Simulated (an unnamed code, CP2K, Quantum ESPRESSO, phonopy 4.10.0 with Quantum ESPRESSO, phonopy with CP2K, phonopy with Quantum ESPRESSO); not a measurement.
**CeSb (P4/mmm): zone-centre modes from displaced atoms**

Is this structure of CeSb (P4/mmm) stable at the zone centre?

Calculated with Quantum ESPRESSO 7.5; DFT PBEsol, scalar-relativistic, plane waves, PseudoDojo norm-conserving, 4f in core pseudopotentials (first level).

### Step 1. The starting structure

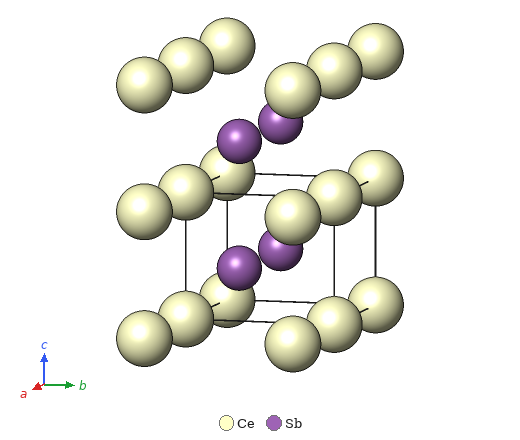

Start, viewed slightly off an axis; cerium light yellow, antimony purple. 2×1×2 cells are drawn. Some periodic images of atoms are drawn too.

### Step 2. A first look

A cheap run with smearing and empty bands tells whether the crystal has a gap, which sets the smearing width and the k meshes later on.

This step: DFT PBEsol, scalar-relativistic, plane waves, norm-conserving pseudopotentials, 4f in core (unnamed code).

File input.yaml:

```yaml
crystal:
  lattice:
    - [4.071871, 0.0, 0.0]
    - [0.0, 4.071871, 0.0]
    - [0.0, 0.0, 3.379251]
  atoms:
    - { symbol: Ce, position: [0.0, 0.0, 0.0] }
    - { symbol: Sb, position: [0.5, 0.5, 0.5] }
kpoints:
  mp_grid: { grid: [4, 4, 6] }
hamiltonian:
  xc: pbesol
  pseudopotentials:
    kind: nc
    paw: { Ce: "pseudopotentials/pbe/nc/lanthanide_3plus/Ce.nc.paw" }
scf:
  occupations: { method: gaussian, width: 0.1 }
output:
  forces: true
  stress: true
  eigenvalues: true
```

The run is started by

```bash
$ dft run input.yaml --threads 4 --pin off --max-ram 9216MiB --backend cpu --events-out ev --progress --plain --runs-dir out
```

Numbers of over 12 decimals in the logs are rounded to 6 here.

Log:

```text
Warning: <dir> the record states the generating functional pbe (its physics header spells it `PBE`), which answers neither for hamiltonian.xc's functional nor for the pbesol family's — results may be inconsistent (PPs are generated against a specific XC)
Engine: dft, x86_64-unknown-linux-gnu
Pseudopotentials: kind: nc
Pseudopotential: Ce, nc, valence charge 11, recommended cutoff 653.07327 eV (normal), <dir>
Pseudopotential: Sb, nc, valence charge 15, recommended cutoff 1088.45545 eV (normal), Sb.nc.paw (PseudoDojo's, or run here from an input of PseudoDojo's: the run reads no file of this project's for it)
Functional definition: PBEsol
  exchange = pbesol_x
  correlation = pbesol_c
Crystal: 2 atoms, lattice volume = 56.028 Å³
Basis set: ecut = 1088.45545 eV, 4535 PW (Γ), exchange–correlation on 90×90×80 points (8 copies of the dense FFT grid, shifted against one another)
[...]
E_xc         = -832.758883
  E_vxc        = -549.275628  (∫ρ·V_xc dr)
  E_ewald      = -2340.943890
  E_smearing   = -0.006337  (= −TS)
  E_closure    = 0.000000  (closes the sum)
  Σ components = -3442.322044   (vs F -3442.322044, Δ=0.00e0)
--- Forces (eV/Å), atoms counted from 1 ---
  atom   1  Ce    -0.00000000     0.00000000     0.00000000
  atom   2  Sb     0.00000000     0.00000000     0.00000000
  max |Σ_I F_I| component: 3.00e-28 eV/Å
--- Stress (GPa, compression-positive) ---
        1.425799       0.000000       0.000000
        0.000000       1.425799       0.000000
        0.000000       0.000000       3.130651
  P = ⅓ Tr σ = 1.9941 GPa (19.941 kbar)
--- Band table (eV; the first three rows and the last of 24) ---
  k-point 0: bands = [... 9 lower, 2.5604, 11.8418, 12.0117, 12.8679, 12.8679, 15.5863, 15.7158, 17.1477]
  k-point 1: bands = [... 9 lower, 2.9835, 12.0340, 12.1125, 12.6109, 12.6109, 14.5596, 15.7555, 17.1891]
  k-point 2: bands = [... 9 lower, 4.0464, 9.6619, 11.9422, 11.9422, 12.8096, 16.1403, 17.0971, 17.5758]
  k-point 23: bands = [... 9 lower, 5.5782, 8.6514, 9.1419, 9.1419, 17.2108, 17.2108, 18.0608, 18.8630]
[key lines of the parts left out:]
SCF converged after 9 iterations
Free energy (F): -3442.322044 eV
Fermi energy:    13.362617 eV
```

It took 1.8 s on 4 threads of Intel Xeon at 2.70GHz, shared host; peak memory 0.47 GiB; 5.3 s of CPU time.

Numbers from this step:

```yaml
pressure: 1.994 GPa
volume_per_atom: 28.01 Å³
gap_on_the_k_mesh: 0 eV
```

No gap opens on this mesh, so smearing is kept; the start stands at 2.0 GPa.

### Step 3. The level's own cell, Quantum ESPRESSO PBEsol

A level has its own equilibrium cell, which is sought here; levels that aren't relaxed below take the first one's cell. Plane waves with 4f in core potentials: the basis doesn't move with the atoms and converges with the cutoff.

This step: DFT PBEsol, scalar-relativistic, plane waves, PseudoDojo norm-conserving, 4f in core pseudopotentials (Quantum ESPRESSO 7.5).

File relax.py:

```python
import os
import numpy as np
from ase.io import read, write
from ase.calculators.espresso import Espresso, EspressoProfile
from ase.constraints import FixSymmetry
from ase.optimize import BFGS
from ase.filters import FrechetCellFilter

def calculator(label):
    return Espresso(profile=EspressoProfile(command='mpirun -n 4 pw.x -nk 4', pseudo_dir=os.path.abspath('pseudo')), directory=label,
                    pseudopotentials={'Ce': 'Ce.upf', 'Sb': 'Sb.upf'}, kpts=(10, 10, 12),
                    input_data=dict(ecutwfc=84.0, ecutrho=336.0, occupations='smearing', smearing='fd', degauss=0.00735, conv_thr=1e-10,
                                    mixing_beta=0.7, electron_maxstep=200, tprnfor=True, tstress=True, disk_io='none', input_dft='pbesol'))

atoms = read('POSCAR')
atoms.set_constraint(FixSymmetry(atoms, symprec=1e-3))
atoms.calc = calculator('relax')
opt = BFGS(FrechetCellFilter(atoms), trajectory='relax.traj')
if not opt.run(fmax=0.002, steps=80):
    raise RuntimeError('relaxation not converged')
print('cell', atoms.cell.cellpar().round(4), 'volume per atom', round(atoms.get_volume() / len(atoms), 4))
```

File POSCAR:

```
Ce Sb
 1.0000000000000000
     4.0718709999999998    0.0000000000000000    0.0000000000000000
     0.0000000000000000    4.0718709999999998    0.0000000000000000
     0.0000000000000000    0.0000000000000000    3.3792510000000000
 Ce  Sb 
   1   1
Direct
  0.0000000000000000  0.0000000000000000  0.0000000000000000
  0.5000000000000000  0.5000000000000000  0.4999999999999999
```

The run is started by

```bash
$ python relax.py
```

Log:

```text
[clock times left out]
Step          Energy          fmax
BFGS:    0    -3442.994552        0.475693
BFGS:    1    -3443.001158        0.351768
BFGS:    2    -3443.009029        0.035000
BFGS:    3    -3443.009074        0.038808
BFGS:    4    -3443.009129        0.032522
BFGS:    5    -3443.009168        0.015645
BFGS:    6    -3443.009177        0.004015
BFGS:    7    -3443.009178        0.000558
cell [ 4.1295  4.1295  3.3955 90.     90.     90.    ] volume per atom 28.952
```

The steps of the relaxation:

```
step  energy less that of the first step (eV)  volume (Å³)
   1                                   0.0000        56.03
   2                                  -0.0066        56.52
   3                                  -0.0145        57.89
   4                                  -0.0145        57.94
   5                                  -0.0146        57.97
   6                                  -0.0146        57.96
   7                                  -0.0146        57.92
   8                                  -0.0146        57.90
```

```
conventional cell, symmetrised  before  after  change
                         a (Å)   4.072  4.130  +1.4 %
                         b (Å)   4.072  4.130  +1.4 %
                         c (Å)   3.379  3.396  +0.5 %
              volume (Å³/atom)   28.01  28.95  +3.3 %
```

Final coordinates:

```xyz
2
Lattice="4.1295 0.0000 0.0000 0.0000 4.1295 0.0000 0.0000 0.0000 3.3955" Properties=species:S:1:pos:R:3 pbc="T T T"
Ce    0.0000    0.0000    0.0000
Sb    2.0648    2.0648    1.6978
```

Worked out from the results:

| Quantity | Value |
| --- | --- |
| volume per atom | 28.95 Å³ |

The cutoff is raised for this step, since the stress converges more slowly than the forces and a low one would shrink the cell.

### Step 4. Forces on displaced atoms, Quantum ESPRESSO PBEsol (own cell)

At the zone centre all cells move alike, so single atoms of the unit cell are moved, by 0.02 Å along the few directions that symmetry leaves unlike.

File forces.py:

```python
import os
import numpy as np
from ase.io import read, write
from ase.calculators.espresso import Espresso, EspressoProfile
from glob import glob

def calculator(label):
    return Espresso(profile=EspressoProfile(command='mpirun -n 4 pw.x -nk 4', pseudo_dir=os.path.abspath('pseudo')), directory=label,
                    pseudopotentials={'Ce': 'Ce.upf', 'Sb': 'Sb.upf'}, kpts=(10, 10, 12),
                    input_data=dict(ecutwfc=72.0, ecutrho=288.0, occupations='smearing', smearing='fd', degauss=0.00735, conv_thr=1e-10,
                                    mixing_beta=0.7, electron_maxstep=200, tprnfor=True, tstress=False, disk_io='none', input_dft='pbesol'))

forces = []
for name in sorted(glob('POSCAR-*')):
    atoms = read(name, format='vasp')
    atoms.calc = calculator(name.replace('POSCAR', 'disp'))
    forces.append(atoms.get_forces())
    print(name, 'energy', round(atoms.get_potential_energy(), 6), 'eV  largest force', round(float(abs(forces[-1]).max()), 5), 'eV/A', flush=True)
np.save('forces.npy', np.array(forces))
```

File POSCAR:

```
Ce Sb
 1.0000000000000000
     4.1295308000000004    0.0000000000000000    0.0000000000000000
     0.0000000000000000    4.1295308000000004    0.0000000000000000
     0.0000000000000000    0.0000000000000000    3.3955324000000000
 Ce  Sb 
   1   1
Direct
  0.0000000000000000  0.0000000000000000  0.0000000000000000
  0.5000000000000000  0.5000000000000000  0.5000000000000000
```

File displace.py:

```python
import phonopy
from phonopy.interface.calculator import read_crystal_structure, write_supercells_with_displacements

cell, info = read_crystal_structure('POSCAR', interface_mode='vasp')
ph = phonopy.Phonopy(cell, supercell_matrix=[1, 1, 1], primitive_matrix='P')
ph.generate_displacements(distance=0.02)
write_supercells_with_displacements('vasp', ph.supercell, ph.supercells_with_displacements)
ph.save('phonopy_disp.yaml')
print(len(ph.supercells_with_displacements), 'displaced supercells of', len(ph.supercell), 'atoms')
```

The run is started by

```bash
$ python displace.py
$ python forces.py
```

Log:

```text
POSCAR-001 energy -3442.991235 eV  largest force 0.05601 eV/A
POSCAR-002 energy -3442.991235 eV  largest force 0.056 eV/A
```

The largest force component is 0.056 eV/Å.

### Step 5. Force constants by phonopy, Quantum ESPRESSO PBEsol (own cell)

Forces over shifts give the constants, symmetry fills in the rest, and the drift of the forces is removed so that the acoustic modes vanish at Γ.

File phonons.py:

```python
import numpy as np
import phonopy

ph = phonopy.load('phonopy_disp.yaml', produce_fc=False, is_nac=False)
f = np.load('forces.npy')
ph.forces = f - f.mean(axis=1, keepdims=True)
ph.produce_force_constants()
ph.symmetrize_force_constants()
ph.run_qpoints([[0, 0, 0]])
print('THz', np.round(ph.qpoints.frequencies[0], 3))
ph.set_irreps([0, 0, 0], degeneracy_tolerance=0.05)
ph.show_irreps()
```

The run is started by

```bash
$ python phonons.py
```

Log:

```text
THz [-0.     0.     0.     1.964  3.688  3.688]

-------------------------------
  Irreducible representations
-------------------------------
q-point: [0. 0. 0.]
Point group: 4/mmm
Point group at q-point: 4/mmm

Original rotation matrices:

     1         2         3         4         5         6
 --------  --------  --------  --------  --------  --------
  1  0  0  -1  0  0   0 -1  0   0  1  0  -1  0  0   1  0  0
  0  1  0   0 -1  0   1  0  0  -1  0  0   0 -1  0   0  1  0
  0  0  1   0  0 -1   0  0  1   0  0 -1   0  0  1   0  0 -1

     7         8         9        10        11        12
 --------  --------  --------  --------  --------  --------
  0  1  0   0 -1  0   1  0  0  -1  0  0   0 -1  0   0  1  0
 -1  0  0   1  0  0   0 -1  0   0  1  0  -1  0  0   1  0  0
  0  0  1   0  0 -1   0  0 -1   0  0  1   0  0 -1   0  0  1

    13        14        15        16
 --------  --------  --------  --------
 -1  0  0   1  0  0   0  1  0   0 -1  0
  0  1  0   0 -1  0   1  0  0  -1  0  0
  0  0 -1   0  0  1   0  0 -1   0  0  1

Transformation matrix:

 1.000  0.000  0.000
 0.000  1.000  0.000
 0.000  0.000  1.000

Rotation matrices after transformation matrix:

     E         i        C4        S4        C2        sgh
 --------  --------  --------  --------  --------  --------
  1  0  0  -1  0  0   0 -1  0   0  1  0  -1  0  0   1  0  0
  0  1  0   0 -1  0   1  0  0  -1  0  0   0 -1  0   0  1  0
  0  0  1   0  0 -1   0  0  1   0  0 -1   0  0  1   0  0 -1

    C4        S4        C2'       sgv      C2''       sgd
 --------  --------  --------  --------  --------  --------
  0  1  0   0 -1  0   1  0  0  -1  0  0   0 -1  0   0  1  0
 -1  0  0   1  0  0   0 -1  0   0  1  0  -1  0  0   1  0  0
  0  0  1   0  0 -1   0  0 -1   0  0  1   0  0 -1   0  0  1

    C2'       sgv      C2''       sgd
 --------  --------  --------  --------
 -1  0  0   1  0  0   0  1  0   0 -1  0
  0  1  0   0 -1  0   1  0  0  -1  0  0
  0  0 -1   0  0  1   0  0 -1   0  0  1

Character table:

  1 (  -0.000): Not found. Try adjusting tolerance value in IRREPS.
    ( 3,   0.0) ( 3, 180.0) ( 1,   0.0) ( 1, 180.0) ( 1, 180.0) ( 1,   0.0)
    ( 1,   0.0) ( 1, 180.0) ( 1, 180.0) ( 1,   0.0) ( 1, 180.0) ( 1,   0.0)
    ( 1, 180.0) ( 1,   0.0) ( 1, 180.0) ( 1,   0.0)

  4 (   1.964): A2u
    ( 1,   0.0) ( 1, 180.0) ( 1,   0.0) ( 1, 180.0) ( 1,   0.0) ( 1, 180.0)
    ( 1,   0.0) ( 1, 180.0) ( 1, 180.0) ( 1,   0.0) ( 1, 180.0) ( 1,   0.0)
    ( 1, 180.0) ( 1,   0.0) ( 1, 180.0) ( 1,   0.0)

  5 (   3.688): Eu
    ( 2,   0.0) ( 2, 180.0) ( 0,   0.0) ( 0,   0.0) ( 2, 180.0) ( 2,   0.0)
    ( 0,   0.0) ( 0,   0.0) ( 0,   0.0) ( 0,   0.0) ( 0,   0.0) ( 0,   0.0)
    ( 0,   0.0) ( 0,   0.0) ( 0,   0.0) ( 0,   0.0)
```

Worked out from the results:

```yaml
highest_optical_zone_centre_mode_no_lo_to_term: 123.0 cm⁻¹
lowest_optical_zone_centre_mode: 65.51 cm⁻¹
```

No LO-TO term; unit eigenvectors of the mass-weighted matrix. The modes at Γ (shares of kinetic energy by element, %):

```
mode  frequency (cm⁻¹)  Ce %  Sb %
   1               0.0    54    46
   2               0.0    54    46
   3               0.0    54    46
   4              65.5    46    54
   5             123.0    46    54
   6             123.0    46    54
```

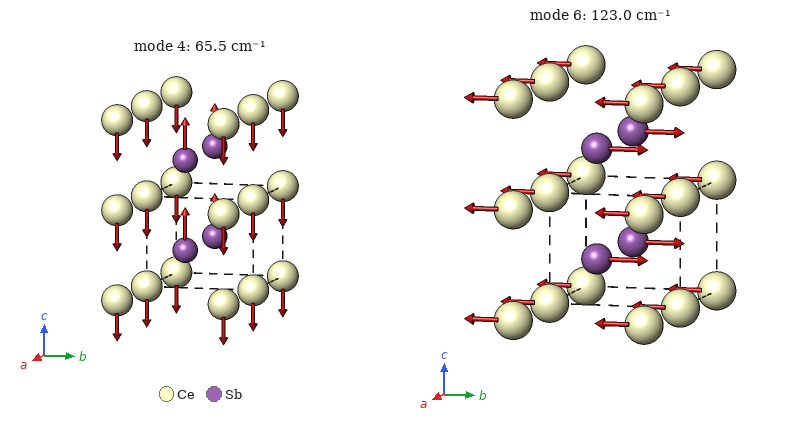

Displacement patterns of modes 4 and 6 at Γ; arrows are exaggerated. 2×1×2 cells are drawn. Some periodic images of atoms are drawn too.

The lowest optical mode at Γ lies at 66 cm⁻¹.

### Step 6. Forces on displaced atoms: too few iterations

One setting is spoiled on purpose, to see what the program and the frequencies make of it.

This step: GFN1-xTB tight binding, periodic (CP2K 2026.2).

File forces.py:

```python
import os
import numpy as np
from ase.io import read, write
from ase.calculators.cp2k import CP2K
from glob import glob

INP = '''&FORCE_EVAL
 &DFT
  &QS
   METHOD xTB
   EPS_DEFAULT 1E-12
   &XTB
    GFN_TYPE 1
    DO_EWALD T
    CHECK_ATOMIC_CHARGES F
   &END
  &END
  &POISSON
   &EWALD
    EWALD_TYPE SPME
    ALPHA 1.0
    GMAX 75
   &END
  &END
  &KPOINTS
   SCHEME MONKHORST-PACK 10 10 12
   GAMMA_CENTERED T
  &END
  &SCF
   EPS_SCF 1E-6
   SCF_GUESS ATOMIC
   ADDED_MOS 8
   &DIAGONALIZATION
   &END
   &MIXING
    METHOD BROYDEN_MIXING
    ALPHA 0.2
    NBUFFER 10
   &END
   &SMEAR
    METHOD FERMI_DIRAC
    ELECTRONIC_TEMPERATURE 1160
   &END
  &END
 &END
&END'''

def calculator(label):
    return CP2K(command='mpirun -n 4 cp2k.psmp -s', label=label, xc=None, basis_set=None, basis_set_file=None, potential_file=None,
                pseudo_potential=None, cutoff=None, max_scf=4, poisson_solver=None, stress_tensor=False, print_level='MEDIUM', inp=INP)

forces = []
for name in sorted(glob('POSCAR-*')):
    atoms = read(name, format='vasp')
    atoms.calc = calculator(name.replace('POSCAR', 'disp'))
    forces.append(atoms.get_forces())
    print(name, 'energy', round(atoms.get_potential_energy(), 6), 'eV  largest force', round(float(abs(forces[-1]).max()), 5), 'eV/A', flush=True)
    atoms.calc.close()
np.save('forces.npy', np.array(forces))
```

POSCAR is that of step 4.

displace.py, as its differences from that of step 4:

```diff
@@ -5,3 +5,3 @@
 ph = phonopy.Phonopy(cell, supercell_matrix=[1, 1, 1], primitive_matrix='P')
-ph.generate_displacements(distance=0.02)
+ph.generate_displacements(distance=0.03)
 write_supercells_with_displacements('vasp', ph.supercell, ph.supercells_with_displacements)
```

The run is started by

```bash
$ python displace.py
$ python forces.py
```

Log:

```text
Proc: [[34280,1],0]
  Errorcode: 1

NOTE: invoking MPI_ABORT causes Open MPI to kill all MPI processes.
You may or may not see output from other processes, depending on
exactly when Open MPI kills them.

"abort". This may have caused other processes in the application to be
terminated by signals sent by prterun (as reported here).
AssertionError
```

The run stopped without converging: “AssertionError SCF run NOT converged”.

The fault: too few iterations.

The loop was cut before its tolerance; more steps or better mixing are needed.

### Step 7. Summary of results

| Item | Value |
| --- | --- |
| space group after relaxation | P4/mmm |
| highest optical zone-centre mode (no LO-TO term) (first level) | 123.0 cm⁻¹ |

With Quantum ESPRESSO PBEsol the optical modes of CeSb at the zone centre run from 66 to 123 cm⁻¹, so it is stable at Γ. Run on this crystal but set aside and not shown: CP2K GFN1-xTB (far from the first level; it missed the first level by 324 % in the root mean square). Fitted and semiempirical models are trusted only near the systems that they were fitted to. These are harmonic frequencies at zero temperature: anharmonic shifts and linewidths and thermal expansion are left out. Spin-orbit coupling is left out, which can matter for the heavy elements here. In a metal the frequencies hang on the k mesh and the smearing, most of all near Kohn anomalies. The runs are without spin polarisation, although the cell has an odd electron count or an open d or f shell, so a magnetic state was not tested. The 4f electrons are frozen in the core as for a trivalent ion, in files made for PBE, so their moments and any magnetic order are left out. The structure comes from a database and need not be the phase that is stable at ambient conditions.

[Host names and launcher messages were left out of these logs when they were recorded.]

[Logs are printed without paths, hosts, clocks, repeated set-up lines and the standing remarks that a program may print on its own settings, such as how far it seeks lower states.]

[Hosts, paths, dates, database ids (printed as entryN), source tags and the programs' standing remarks are cut or masked in the printed files.]
